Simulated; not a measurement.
**Preparing LaOF (P4/nmm) as a host crystal**

Aim: the runs on the perfect crystal LaOF (P4/nmm) that a defect calculation needs first.

Main program and level: unnamed code; plane-wave PAW DFT, LDA; single point of the host's primitive cell on a dense mesh, in the first sound run; inputs show where later runs differ.

### Step 1. The starting structure

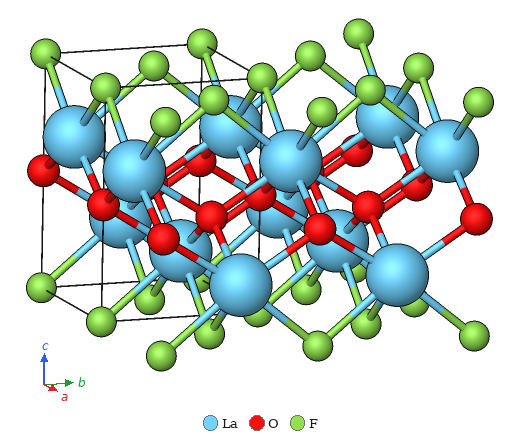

The cell as given, slightly off an axis (lanthanum blue, oxygen red, fluorine green). 2×2×1 cells are drawn. Some periodic images of atoms are drawn too.

### Step 2. Primitive cell on a dense mesh

A dense mesh gives the host's converged energy, against which the supercell's sampling is tested.

dense/input.yaml

```yaml
crystal:
  lattice:
    - [4.0011947853, 0.0, 0.0]
    - [0.0, 4.0011947853, 0.0]
    - [0.0, 0.0, 5.7121769941]
  atoms:
    - { symbol: La, position: [0.5, 0.0, 0.7180017732] }
    - { symbol: La, position: [0.0, 0.5, 0.2819982268] }
    - { symbol: O, position: [0.0, 0.0, 0.5] }
    - { symbol: O, position: [0.5, 0.5, 0.5] }
    - { symbol: F, position: [0.5, 0.5, 0.0] }
    - { symbol: F, position: [0.0, 0.0, 0.0] }
basis:
  ecutwfc: 420
  xc_grid: 2
hamiltonian:
  xc: lda
kpoints:
  mp_grid: { grid: [7, 7, 5] }
scf:
  occupations: { method: fermi_dirac, width: 0.01 }
  max_iter: 80
```

Command:

```sh
dft run input.yaml --threads 4 --pin off --max-ram 7536MiB --backend cpu --events-out ev --progress --plain --runs-dir out
```

Numbers of over 12 decimals in the logs are rounded to 6 here.

The log of the run:

```text
Engine: dft, x86_64-unknown-linux-gnu
Pseudopotentials: kind: paw
Pseudopotential: La, paw, valence charge 11, recommended cutoff 420 eV (normal), La.paw
Pseudopotential: O, paw, valence charge 6, recommended cutoff 420 eV (normal), O.paw
Pseudopotential: F, paw, valence charge 7, recommended cutoff 420 eV (normal), F.paw
Functional definition: SPW92
  exchange = slater_x
  correlation = pw_c
Crystal: 6 atoms, lattice volume = 91.449 Å³
Basis set: ecut = 420 eV, 1803 PW (Γ), exchange–correlation on 54×54×80 points (8 copies of the dense FFT grid, shifted against one another)
Bands: 30, of which v1, the nominal top of the filled ones, is band 24 counted from 1 (23 counted from 0)
Symmetry: 16 space group operations
Space group: P4/nmm (ITA 129), of the structure as read, at distance tolerance 4.5e-5 Å
k-points: 30 of 245
Non-local potential: La, projectors of the file, l = 0: 3, l = 1: 2, l = 2: 2, l = 3: 3
Non-local potential: O, projectors of the file, l = 0: 2, l = 1: 2, l = 2: 1
Non-local potential: F, projectors of the file, l = 0: 2, l = 1: 2, l = 2: 1
PAW form: soft (Blöchl's): semilocal exchange-correlation on the pseudo side does not see the compensation charge
PAW frozen core: La, regenerated for the run's functional, and the local potential with it (the file was generated under x = pbe(κ = 0.804, μ = 0.219515), c = pbe(β = 0.066725))
PAW frozen core: O, regenerated for the run's functional, and the local potential with it (the file was generated under x = pbe(κ = 0.804, μ = 0.219515), c = pbe(β = 0.066725))
PAW frozen core: F, regenerated for the run's functional, and the local potential with it (the file was generated under x = pbe(κ = 0.804, μ = 0.219515), c = pbe(β = 0.066725))
PAW one-centre angular grid: La, 590 points (default); XC on 64 Gauss nodes
PAW one-centre angular grid: O, 110 points (default); XC on 64 Gauss nodes
PAW one-centre angular grid: F, 110 points (default); XC on 64 Gauss nodes
Initial density: superposition of atomic densities (neutral atoms: chi_scale 0, normalization atom), corrected by the library's trained network
Initial wavefunctions: pseudopotential atomic-orbital guess
Functional: x = slater, c = lda
SCF iter   1: F=—  HF=-14863.291895 eV  |F-HF|=—  |Δ(HF+E_count)|=         —  Δρ=1.80e-2  dr2=2.53e-1  ethr=1.77e-3  ⟨swp⟩=7.0  Hψ=4099  notcnv=0
preconditioner: auto → Resta (q_TF=auto, 2.450 Å⁻¹)  ε∞=4.7  [insulator: Δε(μ)=4.344 eV  Ē_g=13.327 eV  σ=0.010 eV  W_gap=1.00  n_scr=20 (ndim 8)  ℏωp=25.8 eV  f_vac=0.070  D(μ)=0.00/eV (n_scr^D=0)  ε∞_Penn≈4.7]
SCF iter   2: F=—  HF=-14863.235551 eV  |F-HF|=—  |Δ(HF+E_count)|=   5.63e-2  Δρ=6.15e-3  dr2=1.65e-2  ethr=5.26e-4  ⟨swp⟩=3.9  Hψ=2084  notcnv=0  defer=47
SCF iter   3: F=—  HF=-14863.231601 eV  |F-HF|=—  |Δ(HF+E_count)|=   3.95e-3  Δρ=2.04e-3  dr2=2.52e-3  ethr=3.43e-5  ⟨swp⟩=3.9  Hψ=1739  notcnv=0  defer=17
automatic band count: iteration 3 solves 29 bands in place of 30: the levels show a gap, and the empty bands left out lie too high to hold charge; the band table lists the bands solved (type scf.n_extra_bands for more)
SCF iter   4: F=—  HF=-14863.231231 eV  |F-HF|=—  |Δ(HF+E_count)|=   3.70e-4  Δρ=1.11e-3  dr2=8.54e-4  ethr=5.24e-6  ⟨swp⟩=2.6  Hψ=1648  notcnv=0  defer=17
SCF iter   5: F=—  HF=-14863.231040 eV  |F-HF|=—  |Δ(HF+E_count)|=   1.92e-4  Δρ=1.76e-4  dr2=4.73e-5  ethr=1.78e-6  ⟨swp⟩=2.2  Hψ=1567  notcnv=0  defer=17
SCF iter   6: F=—  HF=-14863.231054 eV  |F-HF|=—  |Δ(HF+E_count)|=   1.40e-5  Δρ=5.08e-5  dr2=1.97e-6  ethr=9.86e-8  ⟨swp⟩=2.3  Hψ=1592  notcnv=0  defer=17
SCF iter   7: F=-14863.231054 eV  HF=-14863.231054 eV  |F-HF|=8.18e-8  |Δ(HF+E_count)|=   8.77e-7  Δρ=9.49e-6  dr2=5.68e-8  ethr=2.08e-10  ⟨swp⟩=2.0  Hψ=2563  notcnv=0
SCF 1 converged in 7 iterations: F = -14863.231054 eV  dr2 = 5.68e-8
  greatest PAW one-centre occupation: 0.974 electrons in one spin orbital (limit 2), on the La atom at site 1 (counted from 0), in its partial waves of l = 0
SCF converged after 7 iterations
Free energy (F): -14863.231054 eV
Harris-Foulkes:  -14863.231054 eV  (|F-HF|=8.18e-8)
Internal energy: -14863.231054 eV  (E = F + TS)
E sigma→0 (E₀):  -14863.231054 eV
Fermi energy:    10.740475 eV
--- Per-component energies (eV) ---
  E_band       = -74.364439
  E_kinetic    = 1149.740652
  E_local      = -2392.627988  (includes V_loc(G=0)·N_el)
  E_nonlocal   = 451.802214
  E_hartree    = 874.535106
  E_xc         = -581.731436
  E_vxc        = -688.447505  (∫ρ·V_xc dr)
  E_paw        = -11158.762521  (= ΣΔE_a)
  E_vpaw       = -343.912201  (= ΣTr[D̂ρ^β])
  E_aug_tail   = 0.008958  (compensation charges beyond the density's cutoff)
  E_ewald      = -3207.261819
  E_core_change = 1.065779  (= ΣΔE_core)
  E_smearing   = -0.000000  (= −TS)
  E_closure    = 0.000000  (closes the sum)
  Σ components = -14863.231054   (vs F -14863.231054, Δ=0.00e0)
```

Elapsed: 9.6 s, on 4 threads of Intel Xeon Platinum 8259CL at 2.50GHz (Skylake/Cascade Lake), shared host; peak memory 0.53 GiB; 9.9 s of CPU time.

### Step 3. Self-consistent run

This step: plane-wave PAW DFT, LDA; single point of the defect-free supercell, a test of its k-points.

System of this step: LaOF (P4/nmm). The cell holds 48 atoms: 16 La, 16 O and 16 F. Cell: a = 8.002 Å, b = 8.002 Å, c = 11.424 Å, α = 90.0°, β = 90.0°, γ = 90.0°.

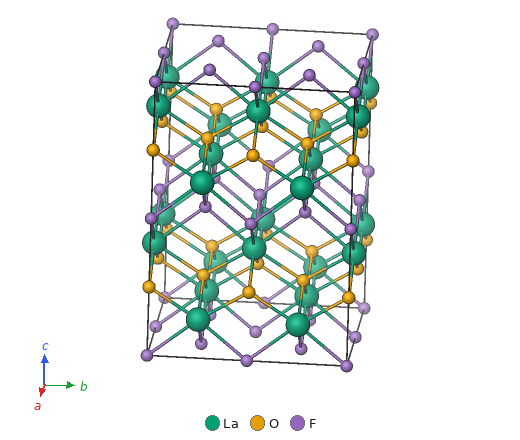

The cell of this step (lanthanum teal, oxygen orange, fluorine purple). Some periodic images of atoms are drawn too.

pristine.sampling/input.yaml

```yaml
crystal:
  lattice:
    - [8.0023895707, 0.0, 0.0]
    - [0.0, 8.0023895707, 0.0]
    - [0.0, 0.0, 11.4243539881]
  atoms:
    - { symbol: La, position: [0.25, 0.0, 0.3590008866] }
    - { symbol: La, position: [0.0, 0.25, 0.1409991134] }
    - { symbol: O, position: [0.0, 0.0, 0.25] }
    - { symbol: O, position: [0.25, 0.25, 0.25] }
    - { symbol: F, position: [0.25, 0.25, 0.0] }
    - { symbol: F, position: [0.0, 0.0, 0.0] }
    - { symbol: La, position: [0.25, 0.0, 0.8590008866] }
    - { symbol: La, position: [0.0, 0.25, 0.6409991134] }
    - { symbol: O, position: [0.0, 0.0, 0.75] }
    - { symbol: O, position: [0.25, 0.25, 0.75] }
    - { symbol: F, position: [0.25, 0.25, 0.5] }
    - { symbol: F, position: [0.0, 0.0, 0.5] }
    - { symbol: La, position: [0.25, 0.5, 0.3590008866] }
    - { symbol: La, position: [0.0, 0.75, 0.1409991134] }
    - { symbol: O, position: [0.0, 0.5, 0.25] }
    - { symbol: O, position: [0.25, 0.75, 0.25] }
    - { symbol: F, position: [0.25, 0.75, 0.0] }
    - { symbol: F, position: [0.0, 0.5, 0.0] }
    - { symbol: La, position: [0.25, 0.5, 0.8590008866] }
    - { symbol: La, position: [0.0, 0.75, 0.6409991134] }
    - { symbol: O, position: [0.0, 0.5, 0.75] }
    - { symbol: O, position: [0.25, 0.75, 0.75] }
    - { symbol: F, position: [0.25, 0.75, 0.5] }
    - { symbol: F, position: [0.0, 0.5, 0.5] }
    - { symbol: La, position: [0.75, 0.0, 0.3590008866] }
    - { symbol: La, position: [0.5, 0.25, 0.1409991134] }
    - { symbol: O, position: [0.5, 0.0, 0.25] }
    - { symbol: O, position: [0.75, 0.25, 0.25] }
    - { symbol: F, position: [0.75, 0.25, 0.0] }
    - { symbol: F, position: [0.5, 0.0, 0.0] }
    - { symbol: La, position: [0.75, 0.0, 0.8590008866] }
    - { symbol: La, position: [0.5, 0.25, 0.6409991134] }
    - { symbol: O, position: [0.5, 0.0, 0.75] }
    - { symbol: O, position: [0.75, 0.25, 0.75] }
    - { symbol: F, position: [0.75, 0.25, 0.5] }
    - { symbol: F, position: [0.5, 0.0, 0.5] }
    - { symbol: La, position: [0.75, 0.5, 0.3590008866] }
    - { symbol: La, position: [0.5, 0.75, 0.1409991134] }
    - { symbol: O, position: [0.5, 0.5, 0.25] }
    - { symbol: O, position: [0.75, 0.75, 0.25] }
    - { symbol: F, position: [0.75, 0.75, 0.0] }
    - { symbol: F, position: [0.5, 0.5, 0.0] }
    - { symbol: La, position: [0.75, 0.5, 0.8590008866] }
    - { symbol: La, position: [0.5, 0.75, 0.6409991134] }
    - { symbol: O, position: [0.5, 0.5, 0.75] }
    - { symbol: O, position: [0.75, 0.75, 0.75] }
    - { symbol: F, position: [0.75, 0.75, 0.5] }
    - { symbol: F, position: [0.5, 0.5, 0.5] }
basis:
  ecutwfc: 420
  xc_grid: 2
hamiltonian:
  xc: lda
kpoints:
  mp_grid: { grid: [1, 1, 1] }
scf:
  occupations: { method: fermi_dirac, width: 0.01 }
  max_iter: 80
```

The log of the run:

```text
[...]
Crystal: 48 atoms, lattice volume = 731.596 Å³
Basis set: ecut = 420 eV, 14327 PW (Γ), exchange–correlation on 108×108×160 points (8 copies of the dense FFT grid, shifted against one another)
Bands: 240, of which v1, the nominal top of the filled ones, is band 192 counted from 1 (191 counted from 0)
Symmetry: 128 space group operations
[...]
k-points: 1
[...]
SCF iter   1: F=—  HF=-118904.605549 eV  |F-HF|=—  |Δ(HF+E_count)|=         —  Δρ=1.62e-2  dr2=1.55e0  ethr=1.77e-3  ⟨swp⟩=10.0  Hψ=981  notcnv=0
[...]
SCF iter   7: F=-118904.222733 eV  HF=-118904.222732 eV  |F-HF|=4.18e-7  |Δ(HF+E_count)|=   8.18e-6  Δρ=9.63e-6  dr2=6.53e-7  ethr=1.91e-10  ⟨swp⟩=2.0  Hψ=614  notcnv=0
SCF 1 converged in 7 iterations: F = -118904.222733 eV  dr2 = 6.53e-7
[...]
SCF converged after 7 iterations
Free energy (F): -118904.222733 eV
[...]
Internal energy: -118904.222733 eV  (E = F + TS)
E sigma→0 (E₀):  -118904.222733 eV
Fermi energy:    10.662603 eV
[...]
```

Elapsed: 3.8 s, on 4 threads; peak memory 0.94 GiB; 12 s of CPU time.

This step gave:

```yaml
energy_over_dense_mesh: 0.03387 eV/atom
```

### Step 4. Defect free supercell relaxed from its symmetric sites

This cell, the one that will hold the defects, is built from the relaxed host. Its coarser k-points can move the atoms a little, so it is relaxed from the symmetric sites, as the reference for the test of stability.

This step: plane-wave PAW DFT, LDA; relaxation of the defect-free supercell from its symmetric sites.

pristine.symmetric/input.yaml, as its differences from pristine.sampling/input.yaml of step 3:

```diff
@@ -64 +64,12 @@
   max_iter: 80
+output:
+  forces: true
+relax:
+  f_tol: 0.01
+  max_steps: 60
+  escape_saddle: false
+checkpoint:
+  write: "../pristine.symmetric.run"
+  compress: false
+  write_wavefunctions: false
+  write_every: 100000
```

The log of the run:

```text
[... repeated set-up lines and file paths are left out, and long positions are rounded to six places ...]
[...]
Crystal: 48 atoms, lattice volume = 731.596 Å³
Basis set: ecut = 420 eV, 14327 PW (Γ), exchange–correlation on 108×108×160 points (8 copies of the dense FFT grid, shifted against one another)
Bands: 240, of which v1, the nominal top of the filled ones, is band 192 counted from 1 (191 counted from 0)
Symmetry: 128 space group operations
[...]
k-points: 1
[...]
SCF iter   1: F=—  HF=-118904.605549 eV  |F-HF|=—  |Δ(HF+E_count)|=         —  Δρ=1.62e-2  dr2=1.55e0  ethr=1.77e-3  ⟨swp⟩=10.0  Hψ=981  notcnv=0
[...]
SCF iter   7: F=-118904.222733 eV  HF=-118904.222732 eV  |F-HF|=4.18e-7  |Δ(HF+E_count)|=   8.19e-6  Δρ=9.62e-6  dr2=6.53e-7  ethr=6.51e-10  ⟨swp⟩=4.0  Hψ=812  notcnv=0
SCF 1 converged in 7 iterations: F = -118904.222733 eV  dr2 = 6.53e-7
[...]
relax step   1: F+E_penalty+E_count = -118904.22273287 eV  Δ(F+E_penalty+E_count) = +0.000e0 eV  max|allowed force component| = 7.733e-2 eV/Å  Δτ_max = 0.0000 Å  (7 SCF iters, dr2 threshold 2.50e-6 eV, accepted)
[... the SCF cycles and remarks between the steps are left out from here to the last step ...]
relax step   2: F+E_penalty+E_count = -118904.21766465 eV  Δ(F+E_penalty+E_count) = +5.068e-3 eV  max|allowed force component| = 1.502e-1 eV/Å  Δτ_max = 0.0087 Å  (6 SCF iters, dr2 threshold 3.74e-7 eV, rejected (line search))
SCF iter   1: F=—  HF=-118904.224658 eV  |F-HF|=—  |Δ(HF+E_count)|=         —  Δρ=7.47e-4  dr2=4.40e-3  ethr=1.15e-5  ⟨swp⟩=4.0  Hψ=440  notcnv=0  defer=44
[...]
SCF iter   6: F=-118904.224558 eV  HF=-118904.224558 eV  |F-HF|=2.81e-8  |Δ(HF+E_count)|=   2.46e-7  Δρ=2.36e-6  dr2=2.31e-8  ethr=2.60e-11  ⟨swp⟩=3.0  Hψ=963  notcnv=0
SCF 3 converged in 6 iterations: F = -118904.224558 eV  dr2 = 2.31e-8
relax step   3: F+E_penalty+E_count = -118904.22455772 eV  Δ(F+E_penalty+E_count) = -1.825e-3 eV  max|allowed force component| = 1.579e-4 eV/Å  Δτ_max = 0.0029 Å  (6 SCF iters, accepted)
SCF converged after 6 iterations
Free energy (F): -118904.224558 eV
[...]
Internal energy: -118904.224558 eV  (E = F + TS)
E sigma→0 (E₀):  -118904.224558 eV
Fermi energy:    10.672931 eV
[...]
--- Forces (eV/Å), atoms counted from 1 ---
  atom   1  La     0.00000000    -0.00000000     0.00015788
  atom   2  La     0.00000000     0.00000000    -0.00015788
  atom   3  O     -0.00000000     0.00000000     0.00000000
  atom   4  O      0.00000000    -0.00000000     0.00000000
  atom   5  F     -0.00000000    -0.00000000    -0.00000000
  atom   6  F     -0.00000000    -0.00000000     0.00000000
  atom   7  La     0.00000000     0.00000000     0.00015788
  atom   8  La     0.00000000     0.00000000    -0.00015788
  atom   9  O     -0.00000000     0.00000000    -0.00000000
  atom  10  O      0.00000000    -0.00000000     0.00000000
  atom  11  F     -0.00000000    -0.00000000    -0.00000000
  atom  12  F     -0.00000000    -0.00000000    -0.00000000
  atom  13  La     0.00000000     0.00000000     0.00015788
  atom  14  La     0.00000000     0.00000000    -0.00015788
  atom  15  O      0.00000000     0.00000000    -0.00000000
  atom  16  O      0.00000000    -0.00000000     0.00000000
  atom  17  F     -0.00000000     0.00000000     0.00000000
  atom  18  F     -0.00000000     0.00000000     0.00000000
  atom  19  La     0.00000000    -0.00000000     0.00015788
  atom  20  La     0.00000000     0.00000000    -0.00015788
  atom  21  O      0.00000000     0.00000000     0.00000000
  atom  22  O      0.00000000    -0.00000000    -0.00000000
  atom  23  F     -0.00000000     0.00000000     0.00000000
  atom  24  F     -0.00000000    -0.00000000    -0.00000000
  atom  25  La     0.00000000    -0.00000000     0.00015788
  atom  26  La     0.00000000    -0.00000000    -0.00015788
  atom  27  O      0.00000000    -0.00000000     0.00000000
  atom  28  O      0.00000000     0.00000000     0.00000000
  atom  29  F     -0.00000000    -0.00000000     0.00000000
  atom  30  F     -0.00000000    -0.00000000     0.00000000
  atom  31  La     0.00000000     0.00000000     0.00015788
  atom  32  La     0.00000000    -0.00000000    -0.00015788
  atom  33  O      0.00000000     0.00000000     0.00000000
  atom  34  O      0.00000000     0.00000000    -0.00000000
  atom  35  F     -0.00000000    -0.00000000    -0.00000000
  atom  36  F     -0.00000000    -0.00000000     0.00000000
  atom  37  La     0.00000000    -0.00000000     0.00015788
  atom  38  La     0.00000000     0.00000000    -0.00015788
  atom  39  O      0.00000000     0.00000000     0.00000000
  atom  40  O      0.00000000    -0.00000000    -0.00000000
  atom  41  F     -0.00000000    -0.00000000    -0.00000000
  atom  42  F     -0.00000000    -0.00000000    -0.00000000
  atom  43  La    -0.00000000    -0.00000000     0.00015788
  atom  44  La     0.00000000     0.00000000    -0.00015788
  atom  45  O      0.00000000     0.00000000     0.00000000
  atom  46  O      0.00000000    -0.00000000    -0.00000000
  atom  47  F     -0.00000000     0.00000000    -0.00000000
  atom  48  F     -0.00000000    -0.00000000     0.00000000
  max |Σ_I F_I| component: 5.42e-20 eV/Å
--- Relaxed structure (3 steps of the walk, 2 accepted, 0 SCFs on fresh bases) ---
  F+E_penalty+E_count = -118904.22455772 eV   max|allowed force component| = 1.579e-4 eV/Å
  atoms:
    - { symbol: La, position: [0.25, 0, 0.359259] }
    - { symbol: La, position: [0, 0.25, 0.140741] }
    - { symbol: O, position: [0, 0, 0.25] }
    - { symbol: O, position: [0.25, 0.25, 0.25] }
    - { symbol: F, position: [0.25, 0.25, 0] }
    - { symbol: F, position: [0, 0, 0] }
    - { symbol: La, position: [0.25, 0, 0.859259] }
    - { symbol: La, position: [0, 0.25, 0.640741] }
    - { symbol: O, position: [0, 0, 0.75] }
    - { symbol: O, position: [0.25, 0.25, 0.75] }
    - { symbol: F, position: [0.25, 0.25, 0.5] }
    - { symbol: F, position: [0, 0, 0.5] }
    - { symbol: La, position: [0.25, 0.5, 0.359259] }
    - { symbol: La, position: [0, 0.750000, 0.140741] }
    - { symbol: O, position: [0, 0.5, 0.25] }
    - { symbol: O, position: [0.25, 0.750000, 0.25] }
    - { symbol: F, position: [0.25, 0.750000, 0] }
    - { symbol: F, position: [0, 0.5, 0] }
    - { symbol: La, position: [0.25, 0.5, 0.859259] }
    - { symbol: La, position: [0, 0.750000, 0.640741] }
    - { symbol: O, position: [0, 0.5, 0.75] }
    - { symbol: O, position: [0.25, 0.750000, 0.75] }
    - { symbol: F, position: [0.25, 0.750000, 0.5] }
    - { symbol: F, position: [0, 0.5, 0.5] }
    - { symbol: La, position: [0.750000, 0, 0.359259] }
    - { symbol: La, position: [0.5, 0.25, 0.140741] }
    - { symbol: O, position: [0.5, 0, 0.25] }
    - { symbol: O, position: [0.750000, 0.25, 0.25] }
    - { symbol: F, position: [0.750000, 0.25, 0] }
    - { symbol: F, position: [0.5, 0, 0] }
    - { symbol: La, position: [0.750000, 0, 0.859259] }
    - { symbol: La, position: [0.5, 0.25, 0.640741] }
    - { symbol: O, position: [0.5, 0, 0.75] }
    - { symbol: O, position: [0.750000, 0.25, 0.75] }
    - { symbol: F, position: [0.750000, 0.25, 0.5] }
    - { symbol: F, position: [0.5, 0, 0.5] }
    - { symbol: La, position: [0.750000, 0.5, 0.359259] }
    - { symbol: La, position: [0.5, 0.750000, 0.140741] }
    - { symbol: O, position: [0.5, 0.5, 0.25] }
    - { symbol: O, position: [0.750000, 0.750000, 0.25] }
    - { symbol: F, position: [0.750000, 0.750000, 0] }
    - { symbol: F, position: [0.5, 0.5, 0] }
    - { symbol: La, position: [0.750000, 0.5, 0.859259] }
    - { symbol: La, position: [0.5, 0.750000, 0.640741] }
    - { symbol: O, position: [0.5, 0.5, 0.75] }
    - { symbol: O, position: [0.750000, 0.750000, 0.75] }
    - { symbol: F, position: [0.750000, 0.750000, 0.5] }
    - { symbol: F, position: [0.5, 0.5, 0.5] }
```

It took 11 s on 4 threads; peak memory 0.96 GiB.

No atom moved by 0.005 Å in the relaxation.

(Continued in part 2 of 2.)

[Logs are printed without paths, hosts, clocks, repeated set-up lines and the standing remarks that a program may print on its own settings, such as how far it seeks lower states.]

[Hosts, paths, dates, database ids (printed as entryN), source tags and the programs' standing remarks are cut or masked in the printed files.]

[Runs of the host that timed out are not shown.]

[For some hosts the program warned that the k-mesh of the response run may be too coarse for force constants and the static dielectric constant; such warnings are not always shown.]
